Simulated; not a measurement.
# Cs₂O: crystal structure

Cs₂O in the trigonal space group R3̄m, with a = 4.115 Å and c = 20.641 Å. Cell and atoms were relaxed with PBEsol.

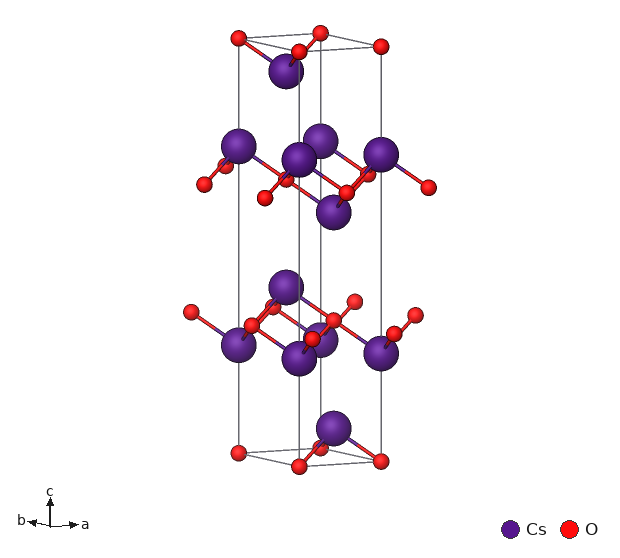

Thin lines mark the conventional cell. Atoms beyond the cell are drawn where they complete the neighbours of those inside.

Around each Cs lie three O, 2.81 Å away. Each O is bound to six Cs. The bonds drawn link the atoms into layers; none run from one layer to the next.

The conventional cell holds 3 formula units in 302.7 Å³, which makes a density of 4.64 g/cm³. The run says nothing on whether this crystal structure is the stable one.

The run (cell relaxation, PBEsol, Cs2O, 3 atoms, k-mesh 8×8×8, cutoff 420 eV) took 14 s on 4 threads of Arm Neoverse V2, shared host.
